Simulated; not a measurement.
**MoBrF3: one candidate of a structure search**

The task: take a trial cell of MoBrF3 to zero force and stress.

Method: DFT PBE, scalar-relativistic, plane waves, PAW.

## 1. The starting structure

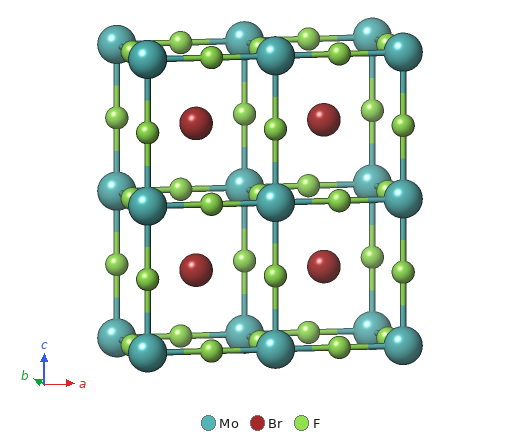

Start, viewed slightly off an axis; molybdenum teal, bromine red, fluorine green. 2×1×2 cells are drawn. Atoms on the faces are drawn again on the opposite ones.

As a file:

```cif
data_structure
_symmetry_space_group_name_H-M 'P 1'
_symmetry_Int_Tables_number 1
_cell_length_a 4.1646
_cell_length_b 4.1646
_cell_length_c 4.6804
_cell_angle_alpha 90.000
_cell_angle_beta 90.000
_cell_angle_gamma 90.000
_cell_volume 81.18
loop_
_atom_site_label
_atom_site_type_symbol
_atom_site_fract_x
_atom_site_fract_y
_atom_site_fract_z
_atom_site_occupancy
Mo1 Mo 0.00000 0.00000 0.00000 1
Br1 Br 0.50000 0.50000 0.50000 1
F1 F 0.00000 0.00000 0.50000 1
F2 F 0.00000 0.50000 0.00000 1
F3 F 0.50000 0.00000 0.00000 1
```

The cell is invented: species swapped into a database cell of KCrF3 (P4/mmm, No. 123), with Br on the K sites and Mo on the Cr sites. Its size is a rough estimate.

## 2. A first look at the guess

File input.yaml:

```yaml
crystal:
  lattice:
    - [4.16461936, 0.0, 0.0]
    - [0.0, 4.16461936, 0.0]
    - [0.0, 0.0, 4.68044162]
  atoms:
    - { symbol: Mo, position: [0.0, 0.0, 0.0], spin: 1.0 }
    - { symbol: Br, position: [0.5, 0.5, 0.5] }
    - { symbol: F, position: [0.0, 0.0, 0.5] }
    - { symbol: F, position: [0.0, 0.5, 0.0] }
    - { symbol: F, position: [0.5, 0.0, 0.0] }
basis:
  ecutwfc: 420
kpoints:
  mp_grid: { grid: [4, 4, 4] }
hamiltonian:
  xc: pbe
scf:
  occupations: { method: gaussian, width: 0.1 }
  lower_state_search: "off"
output:
  forces: true
  stress: true
  eigenvalues: true
  populations: true
magnetization:
  spin_polarized: true
```

On the command line:

```sh
> dft run input.yaml --threads 1 --pin off --max-ram 2560MiB --backend cpu --events-out ev --progress --plain --runs-dir out
```

The log of the run, shortened:

```text
[...]
SCF converged after 18 iterations
Magnetization: 2.0000 μB (22.0000 up, 20.0000 down)
Absolute magnetization: 3.5317 μB (∫|ρ↑−ρ↓|, with the PAW one-centre terms)
Spin contamination: 0.7559 ħ² per cell (⟨S²⟩ above its minimum at these occupations)
Per-site moments (μB) at R_I (Å): [(1.6591197793054409, 0.8589527429999999), (-0.5594099299540235, 1.2147426185881713), (-0.07534166059014462, 0.9653410841250001), (0.053352248295276246, 0.8589527429999999), (0.053352248295276614, 0.8589527429999999)]
Free energy (F): -10162.459042 eV
[...]
E sigma→0 (E₀):  -10162.448680 eV
Entropy (-TS):   -0.020725 eV (-4.145 meV/atom)
Fermi energy:    5.695153 eV
[...]
--- Forces (eV/Å), atoms counted from 1 ---
  atom   1  Mo    -0.00000000    -0.00000000     0.00000000
  atom   2  Br    -0.00000000    -0.00000000     0.00000000
  atom   3  F     -0.00000000     0.00000000     0.00000000
  atom   4  F      0.00000000    -0.00000000     0.00000000
  atom   5  F     -0.00000000    -0.00000000     0.00000000
[...]
--- Stress (GPa, compression-positive) ---
       -2.363048       0.000000       0.000000
        0.000000      -2.363048       0.000000
        0.000000       0.000000     -10.628187
  P = ⅓ Tr σ = -5.1181 GPa (-51.181 kbar)
--- Band table (eV; the first three rows and the last of 36) ---
  k-point 0 ↑: bands = ["-57.3712", "-31.4762", "-31.4762", "-31.3720", "-18.4050", "-18.2482", "-16.6055", "-7.0945", "-0.3894", "-0.3894", "0.0556", "0.9401", "0.9401", "1.0120", "1.5381", "2.1339", "2.1339", "4.0962", "4.0962", "4.1035", "5.5128", "5.6087", "6.0035", "6.0035", [...]
--- Löwdin populations: 5 sites ---
  site symbol       q [e]    m [muB]
     0     Mo     12.3857     2.5641
     1     Br      7.1349    -0.6741
     2      F      7.4834    -0.0652
     3      F      7.4208     0.0570
     4      F      7.4208     0.0570
  spilling = 0.003675 (of n_electrons = 42.000000)
```

It took 3.9 s on 1 thread of Intel Xeon 6975P-C (Granite Rapids), shared host; peak memory 0.42 GiB.

Site by site:

| atom | moment in the atom's sphere (μB) | Löwdin electrons |
| --- | --- | --- |
| Mo1 | 1.66 | 12.39 |
| Br2 | -0.56 | 7.13 |
| F3 | -0.08 | 7.48 |
| F4 | 0.05 | 7.42 |
| F5 | 0.05 | 7.42 |

The Löwdin counts miss 0.15 of the 42 electrons, which the atomic orbitals do not span, so they are no charges.

The probe gives pressure -5.1 GPa, largest force 0.00 eV/Å, gap on this mesh none (metal). A cheap, loose relaxation comes first.

## 3. A loose first relaxation

input.yaml: that of step 2 with these lines changed.

```diff
@@ -27 +27,6 @@
   spin_polarized: true
+relax:
+  adjacent_minimum: "off"
+  f_tol: 0.04
+  max_steps: 70
+  cell: { stress_tol: 0.4 }
```

On the command line:

```sh
> dft run input.yaml --threads 1 --pin off --max-ram 2560MiB --backend cpu --events-out ev --progress --plain --runs-dir out
```

The log of the run:

```text
Warning: RAYON_NUM_THREADS=1 ignored (pool sized by the plan → 1); use --threads N
Engine: dft, x86_64-unknown-linux-gnu
Pseudopotentials: kind: paw
Pseudopotential: Mo, paw, valence charge 14, recommended cutoff 420 eV (normal), Mo.paw
Pseudopotential: Br, paw, valence charge 7, recommended cutoff 420 eV (normal), Br.paw
Pseudopotential: F, paw, valence charge 7, recommended cutoff 420 eV (normal), F.paw
Functional definition: PBE
  parameter kappa = 0.804
  parameter beta = 0.06672455060314922
  exchange = pbe_x(kappa = kappa, mu = beta*pi^2/3)
  correlation = pbe_c(beta = beta)
Crystal: 5 atoms, lattice volume = 81.178 Å³
Basis set: ecut = 420 eV, 1575 PW (Γ), exchange–correlation on 60×60×64 points (8 copies of the dense FFT grid, shifted against one another)
Bands: 27, of which v1, the nominal top of the filled ones, is band 21 counted from 1 (20 counted from 0)
Symmetry: 16 space group operations
Space group: P4/mmm (ITA 123), of the structure as read, at distance tolerance 4.3e-5 Å
Magnetic group: BNS 123.339 (UNI 999), of the structure as read, at distance tolerance 4.3e-5 Å
k-points: 18 of 64
Non-local potential: Mo, projectors of the file, l = 0: 3, l = 1: 2, l = 2: 2, l = 3: 1
Non-local potential: Br, projectors of the file, l = 0: 2, l = 1: 2, l = 2: 2
Non-local potential: F, projectors of the file, l = 0: 2, l = 1: 2, l = 2: 1
PAW form: soft (Blöchl's): semilocal exchange-correlation on the pseudo side does not see the compensation charge
PAW one-centre angular grid: Mo, 590 points (default); XC on 64 Gauss nodes
PAW one-centre angular grid: Br, 110 points (default); XC on 64 Gauss nodes
PAW one-centre angular grid: F, 110 points (default); XC on 64 Gauss nodes
Initial density: superposition of atomic densities (chi_scale 0.1, normalization cell, long waves kept (reshape's long-wave potential 0.02 eV rms))
Starting moments: Σ|m| = 1 μB on 1 of 5 sites
Initial wavefunctions: pseudopotential atomic-orbital guess
Functional: x = pbe(κ = 0.804, μ = 0.2195149727645171), c = pbe(β = 0.06672455060314922)
SCF iter   1: F=—  HF=-10163.566876 eV  |F-HF|=—  |Δ(HF+E_count)|=         —  Δρ=4.54e-2 (↑4.46e-2 ↓4.54e-2)  dr2=7.50e0  dr2_m=9.44e-2  M=1.170 μB ∫|m|=1.201 μB  β_m=1.00  ethr=3.10e-3  ⟨swp⟩=5.6  Hψ=4067  notcnv=0
preconditioner: auto → Resta (q_TF=auto, 2.445 Å⁻¹)  ε∞=5.6  [insulator: Δε(μ)=0.123 eV  Ē_g=11.244 eV  σ=0.100 eV  W_gap=0.61  n_scr=18 (ndim 8)  ℏωp=24.0 eV  f_vac=0.004  D(μ)=3.03/eV (n_scr^D=26)  ε∞_Penn≈5.6]
spin=Collinear: Resta preconditioning applied to the charge; magnetization (m = ρ↑ − ρ↓) channel mixes plain (no charge-response kernel on spin).
SCF iter   2: F=—  HF=-10162.301523 eV  |F-HF|=—  |Δ(HF+E_count)|=    1.27e0  Δρ=2.59e-2 (↑2.29e-2 ↓2.59e-2)  dr2=3.18e0  dr2_m=1.00e-1  M=1.695 μB ∫|m|=1.720 μB  β_m=1.00  ethr=3.10e-3  ⟨swp⟩=2.5  Hψ=1918  notcnv=0  defer=31
preconditioner: auto → Kerker (q_TF=auto, 2.445 Å⁻¹)  [metal: Δε(μ)=0.027 eV  Ē_g=11.378 eV  σ=0.100 eV  W_gap=0.15  n_scr=18 (ndim 8)  ℏωp=24.0 eV  f_vac=0.007  D(μ)=3.83/eV (n_scr^D=28)]
spin=Collinear: Kerker preconditioning applied to the charge; magnetization (m = ρ↑ − ρ↓) channel mixes plain (no charge-response kernel on spin).
SCF iter   3: F=—  HF=-10162.726001 eV  |F-HF|=—  |Δ(HF+E_count)|=   4.24e-1  Δρ=5.57e-2 (↑5.57e-2 ↓3.06e-2)  dr2=1.25e1  dr2_m=1.80e-1  M=2.354 μB ∫|m|=2.548 μB  β_m=1.00  ethr=3.10e-3  ⟨swp⟩=2.4  Hψ=1495  notcnv=0  defer=34
SCF iter   4: F=—  HF=-10162.261587 eV  |F-HF|=—  |Δ(HF+E_count)|=   4.64e-1  Δρ=2.34e-2 (↑2.34e-2 ↓1.24e-2)  dr2=3.18e-1  dr2_m=1.34e-1  M=2.414 μB ∫|m|=3.032 μB  β_m=1.00  ethr=3.10e-3  ⟨swp⟩=2.2  Hψ=1401  notcnv=0  defer=21
SCF iter   5: F=—  HF=-10162.464426 eV  |F-HF|=—  |Δ(HF+E_count)|=   2.03e-1  Δρ=2.11e-2 (↑2.11e-2 ↓9.09e-3)  dr2=1.47e0  dr2_m=5.96e-2  M=2.003 μB ∫|m|=2.602 μB  β_m=0.30  ethr=7.58e-4  ⟨swp⟩=2.3  Hψ=1950  notcnv=0  defer=20
SCF iter   6: F=—  HF=-10162.390163 eV  |F-HF|=—  |Δ(HF+E_count)|=   7.43e-2  Δρ=6.69e-3 (↑4.98e-3 ↓6.69e-3)  dr2=1.38e-1  dr2_m=1.39e-2  M=2.043 μB ∫|m|=3.078 μB  β_m=1.00  ethr=7.58e-4  ⟨swp⟩=1.8  Hψ=1284  notcnv=0  defer=29
SCF iter   7: F=—  HF=-10162.430030 eV  |F-HF|=—  |Δ(HF+E_count)|=   3.99e-2  Δρ=1.02e-2 (↑1.02e-2 ↓3.92e-3)  dr2=8.21e-2  dr2_m=3.62e-2  M=2.006 μB ∫|m|=3.583 μB  β_m=1.00  ethr=3.28e-4  ⟨swp⟩=1.0  Hψ=950  notcnv=0  defer=29
SCF iter   8: F=—  HF=-10162.451094 eV  |F-HF|=—  |Δ(HF+E_count)|=   2.11e-2  Δρ=4.47e-3 (↑4.47e-3 ↓1.28e-3)  dr2=6.78e-2  dr2_m=2.32e-3  M=2.000 μB ∫|m|=3.686 μB  β_m=1.00  ethr=1.96e-4  ⟨swp⟩=1.5  Hψ=1214  notcnv=0  defer=28
SCF iter   9: F=—  HF=-10162.450601 eV  |F-HF|=—  |Δ(HF+E_count)|=   4.93e-4  Δρ=2.10e-3 (↑2.10e-3 ↓1.50e-3)  dr2=1.15e-3  dr2_m=2.12e-3  M=2.000 μB ∫|m|=3.549 μB  β_m=0.30  ethr=1.61e-4  ⟨swp⟩=1.1  Hψ=1158  notcnv=0  defer=35
Mixer restart at iter 9: flushing history
spin-set hold released at iteration 9 (site moments contracting): the magnetisation degrees of freedom join the quasi-Newton model from the next iteration; the mixer history was flushed
SCF iter  10: F=—  HF=-10162.454243 eV  |F-HF|=—  |Δ(HF+E_count)|=   3.64e-3  Δρ=1.78e-3 (↑1.78e-3 ↓1.07e-3)  dr2=9.03e-4  dr2_m=1.39e-3  M=2.000 μB ∫|m|=3.536 μB  β_m=0.65  ethr=2.73e-6  ⟨swp⟩=2.1  Hψ=1253  notcnv=0  defer=35
SCF iter  11: F=—  HF=-10162.458235 eV  |F-HF|=—  |Δ(HF+E_count)|=   3.99e-3  Δρ=1.07e-3 (↑1.07e-3 ↓2.34e-4)  dr2=2.59e-3  dr2_m=1.88e-4  M=2.000 μB ∫|m|=3.562 μB  β_m=0.52  ethr=2.15e-6  ⟨swp⟩=2.0  Hψ=1675  notcnv=0  defer=35
SCF iter  12: F=—  HF=-10162.458065 eV  |F-HF|=—  |Δ(HF+E_count)|=   1.70e-4  Δρ=2.34e-4 (↑2.34e-4 ↓1.62e-4)  dr2=9.81e-5  dr2_m=1.60e-5  M=2.000 μB ∫|m|=3.529 μB  β_m=0.59  ethr=2.15e-6  ⟨swp⟩=1.0  Hψ=937  notcnv=0  defer=35
SCF iter  13: F=—  HF=-10162.459041 eV  |F-HF|=—  |Δ(HF+E_count)|=   9.75e-4  Δρ=1.04e-4 (↑1.04e-4 ↓7.10e-5)  dr2=3.42e-5  dr2_m=2.32e-6  M=2.000 μB ∫|m|=3.532 μB  β_m=0.74  ethr=2.33e-7  ⟨swp⟩=2.2  Hψ=1603  notcnv=0  defer=35
SCF iter  14: F=—  HF=-10162.459041 eV  |F-HF|=—  |Δ(HF+E_count)|=   4.13e-7  Δρ=4.40e-5 (↑4.40e-5 ↓2.72e-5)  dr2=7.04e-6  dr2_m=3.81e-7  M=2.000 μB ∫|m|=3.533 μB  β_m=0.87  ethr=8.13e-8  ⟨swp⟩=2.1  Hψ=1392  notcnv=0  defer=35
SCF iter  15: F=—  HF=-10162.459042 eV  |F-HF|=—  |Δ(HF+E_count)|=   1.18e-6  Δρ=3.53e-5 (↑3.53e-5 ↓3.02e-5)  dr2=4.41e-6  dr2_m=4.18e-8  M=2.000 μB ∫|m|=3.533 μB  β_m=0.81  ethr=1.68e-8  ⟨swp⟩=2.0  Hψ=1389  notcnv=0  defer=35
SCF iter  16: F=—  HF=-10162.459042 eV  |F-HF|=—  |Δ(HF+E_count)|=   1.39e-7  Δρ=1.91e-5 (↑1.91e-5 ↓1.17e-5)  dr2=6.37e-7  dr2_m=2.86e-8  M=2.000 μB ∫|m|=3.532 μB  β_m=0.74  ethr=1.05e-8  ⟨swp⟩=2.2  Hψ=1326  notcnv=0  defer=35
iter 17 did not close the SCF: its close was put off for a magnetic moment that had not settled (scf_convergence_deferred on its scf_iter line)
SCF iter  17: F=-10162.459042 eV  HF=-10162.459042 eV  |F-HF|=2.82e-8  |Δ(HF+E_count)|=   5.17e-9  Δρ=8.02e-6 (↑8.02e-6 ↓3.32e-6)  dr2=8.73e-8  dr2_m=1.45e-8  M=2.000 μB ∫|m|=3.532 μB  β_m=0.87  ethr=2.38e-10  ⟨swp⟩=5.9  Hψ=4194  notcnv=0
SCF iter  18: F=-10162.459042 eV  HF=-10162.459042 eV  |F-HF|=2.46e-9  |Δ(HF+E_count)|=   2.34e-8  Δρ=1.27e-6 (↑1.27e-6 ↓9.84e-7)  dr2=3.49e-9  dr2_m=2.04e-10  M=2.000 μB ∫|m|=3.532 μB  ethr=2.08e-10  ⟨swp⟩=2.3  Hψ=3133  notcnv=0
SCF 1 converged in 18 iterations: F = -10162.459042 eV  dr2 = 3.49e-9
relax step   1: F+E_penalty+E_count = -10162.45904211 eV  Δ(F+E_penalty+E_count) = +0.000e0 eV  max|allowed force component| = 1.941e-29 eV/Å  Δτ_max = 0.0000 Å  P = -5.118 GPa  Ω = 81.178 Å³  (18 SCF iters, dr2 threshold 1.00e-7 eV, accepted)
[... 22 lines left out ...]
relax step   2: F+E_penalty+E_count = -10162.69308714 eV  Δ(F+E_penalty+E_count) = -2.340e-1 eV  max|allowed force component| = 3.502e-29 eV/Å  Δτ_max = 0.0000 Å  P = -1.601 GPa  Ω = 76.315 Å³  energy of the carried Pulay correction = +1.429e-2 eV  (11 SCF iters, dr2 threshold 5.00e-7 eV, accepted)
[... 16 lines left out ...]
relax step   3: F+E_penalty+E_count = -10162.79748897 eV  Δ(F+E_penalty+E_count) = -1.044e-1 eV  max|allowed force component| = 5.096e-29 eV/Å  Δτ_max = 0.0000 Å  P = +0.556 GPa  Ω = 73.752 Å³  energy of the carried Pulay correction = +2.223e-2 eV  (10 SCF iters, dr2 threshold 5.00e-7 eV, accepted)
[... 14 lines left out ...]
relax step   4: F+E_penalty+E_count = -10162.79878515 eV  Δ(F+E_penalty+E_count) = -1.296e-3 eV  max|allowed force component| = 7.593e-30 eV/Å  Δτ_max = 0.0000 Å  P = +0.018 GPa  Ω = 74.116 Å³  energy of the carried Pulay correction = +2.112e-2 eV  (8 SCF iters, dr2 threshold 5.00e-7 eV, accepted)
[... 12 lines left out ...]
relax step   5: F+E_penalty+E_count = -10162.79150855 eV  Δ(F+E_penalty+E_count) = +7.277e-3 eV  max|allowed force component| = 1.735e-30 eV/Å  Δτ_max = 0.0000 Å  P = -0.207 GPa  Ω = 74.116 Å³  stress off target by 2.62e-1 GPa  SCF on the basis re-selected at this cell (its energy is not comparable with the rows above)  (6 SCF iters)
basis re-selected at this cell: Δ(F+E_penalty+E_count) = +7.277e-3 eV, ΔP = -0.226 GPa vs the last step (what re-selecting the basis moved, of the pressure what is left beyond the Pulay correction that the steps carried, after the strain that the cell walked since its last selection, with what the two solves' SCF thresholds leave and, on support functions, any second-order correction that the steps lacked; it is no measure of the basis error at this ecutwfc). The dense FFT grid was sized anew with the basis: this SCF ran on 30×30×30 points, the steps before it on 30×30×32, so part of this shift can come from that change (see relax.cell in the input reference). This SCF's stress stands 2.62e-1 GPa from its target on what of the cell is left free (relax.cell.stress_tol is 4.00e-1 GPa) and its largest allowed force component is 1.74e-30 eV/Å (relax.f_tol is 4.00e-2 eV/Å): within both
SCF converged after 6 iterations
Magnetization: 2.0004 μB (22.0002 up, 19.9998 down)
Absolute magnetization: 3.1759 μB (∫|ρ↑−ρ↓|, with the PAW one-centre terms)
Spin contamination: 0.5980 ħ² per cell (⟨S²⟩ above its minimum at these occupations)
Per-site moments (μB) at R_I (Å): [(1.5914243750654073, 0.8661764336307411), (-0.4743428243777121, 1.224958459848553), (0.029796104579898966, 0.866723165286112), (0.030284279674657473, 0.8661764336307411), (0.03028427967465775, 0.8661764336307411)]
Free energy (F): -10162.791509 eV
Harris-Foulkes:  -10162.791509 eV  (|F-HF|=6.28e-10)
Internal energy: -10162.757204 eV  (E = F + TS)
E sigma→0 (E₀):  -10162.774356 eV
Entropy (-TS):   -0.034304 eV (-6.861 meV/atom)
Fermi energy:    6.905617 eV
--- Per-component energies (eV) ---
  E_band       = -328.333398
  E_kinetic    = 1184.725413
  E_local      = -3420.399719  (includes V_loc(G=0)·N_el)
  E_nonlocal   = 435.035121
  E_hartree    = 1228.671396
  E_xc         = -682.074331
  E_vxc        = -632.237426  (∫ρ·V_xc dr)
  E_paw        = -6049.154769  (= ΣΔE_a)
  E_vpaw       = -352.805137  (= ΣTr[D̂ρ^β])
  E_aug_tail   = 0.006120  (compensation charges beyond the density's cutoff)
  E_ewald      = -2859.566435
  E_smearing   = -0.034304  (= −TS)
  E_closure    = 0.000000  (closes the sum)
  Σ components = -10162.791509   (vs F -10162.791509, Δ=0.00e0)
--- Forces (eV/Å), atoms counted from 1 ---
  atom   1  Mo     0.00000000     0.00000000     0.00000000
  atom   2  Br     0.00000000     0.00000000     0.00000000
  atom   3  F      0.00000000     0.00000000     0.00000000
  atom   4  F      0.00000000     0.00000000     0.00000000
  atom   5  F      0.00000000     0.00000000     0.00000000
  max |Σ_I F_I| component: 3.16e-30 eV/Å
--- Stress (GPa, compression-positive) ---
       -0.179830       0.000000       0.000000
        0.000000      -0.179830       0.000000
        0.000000       0.000000      -0.261965
  P = ⅓ Tr σ = -0.2072 GPa (-2.072 kbar)
--- Band table (eV; the first three rows and the last of 36) ---
  k-point 0 ↑: bands = ["-56.2829", "-30.3564", "-30.3564", "-30.3553", "-17.1600", "-16.9222", "-16.9147", "-5.8643", "0.7247", "0.7247", "0.7284", "2.0515", "2.0523", "2.0523", "2.3248", "2.3295", "2.3295", "5.1895", "5.1895", "5.1895", "7.1256", "7.1283", "7.1283", "7.2910", "7.2946", "11.6923", "15.8235"]
[... 3 lines left out ...]
--- Relaxed structure (4 steps of the walk, 4 accepted, 1 SCFs on fresh bases) ---
  F+E_penalty+E_count = -10162.79150855 eV   max|allowed force component| = 1.735e-30 eV/Å   (the final SCF, on the basis selected at the relaxed cell)
  cell:  # Å, volume = 74.1159 Å³
    - [4.19964331457329, -7.40963196740152e-34, 0.0]
    - [-5.55722397555114e-34, 4.19964331457329, 0.0]
    - [0.0, 0.0, 4.202294134720544]
  atoms:
    - { symbol: Mo, position: [2.5861094207846152e-34, -1.27896442436121e-35, 0.0] }
    - { symbol: Br, position: [0.5, 0.5, 0.49999999999999994] }
    - { symbol: F, position: [3.333978448589051e-34, 1.0694165808218023e-35, 0.49999999999999994] }
    - { symbol: F, position: [-4.422904656223143e-34, 0.5, 0.0] }
    - { symbol: F, position: [0.5, -5.831210680562126e-35, 0.0] }
--- Löwdin populations: 5 sites ---
  site symbol       q [e]    m [muB]
     0     Mo     12.3884     2.4034
     1     Br      7.2001    -0.5651
     2      F      7.4208     0.0356
     3      F      7.4203     0.0360
     4      F      7.4203     0.0360
  spilling = 0.003574 (of n_electrons = 42.000000)
```

It took 15 s on 1 thread of Intel Xeon 6975P-C (Granite Rapids), shared host; peak memory 0.45 GiB.

Step by step:

```
step  E - E(step 1) (eV/cell)  largest force component (eV/Å)  pressure (GPa)  volume (Å³)
   1                   0.0000                          0.0000           -5.12        81.18
   2                  -0.2340                          0.0000           -1.60        76.32
   3                  -0.3384                          0.0000            0.56        73.75
   4                  -0.3397                          0.0000            0.02        74.12
   5                  -0.3325                          0.0000           -0.21        74.12
```

Step 1 is the start. Step 5 repeats the geometry before it on a plane-wave basis chosen anew for that cell, so its energy need not be comparable with the rows above.

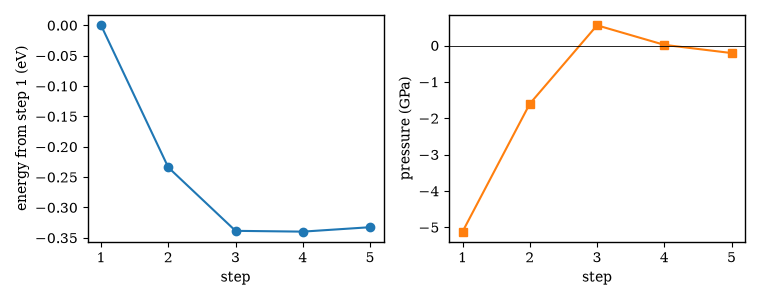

Energy and pressure along the relaxation.

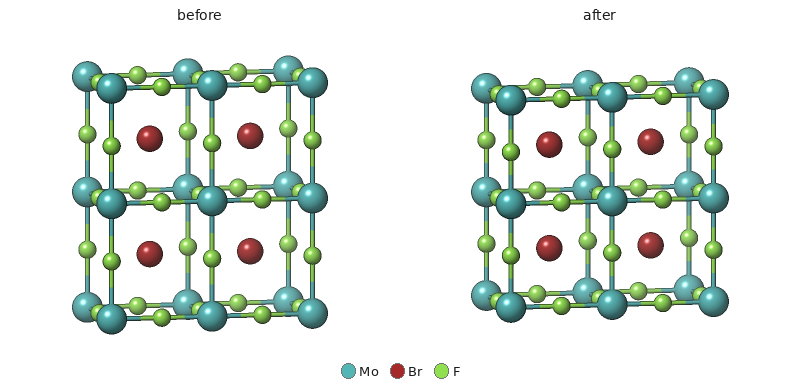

Before and after, at one scale.

|  | before | after | change |
| --- | --- | --- | --- |
| a (Å) | 4.165 | 4.200 | +0.8 % |
| b (Å) | 4.165 | 4.200 | +0.8 % |
| c (Å) | 4.680 | 4.202 | -10.2 % |
| volume (Å³/atom) | 16.24 | 14.82 | -8.7 % |
| shortest distance (Å) | 2.082 | 2.100 | +0.8 % |
| space group (0.01 Å) | P4/mmm | Pm-3m | changed |

Forces and stress were held to the start's 16 operations: a distortion of lower symmetry was not tested.

Per atom:

| atom | moment in the atom's sphere (μB) | Löwdin electrons |
| --- | --- | --- |
| Mo1 | 1.59 | 12.39 |
| Br2 | -0.47 | 7.20 |
| F3 | 0.03 | 7.42 |
| F4 | 0.03 | 7.42 |
| F5 | 0.03 | 7.42 |

The Löwdin counts miss 0.15 of the 42 electrons, which the atomic orbitals do not span, so they are no charges.

(Continued in part 2 of 2.)
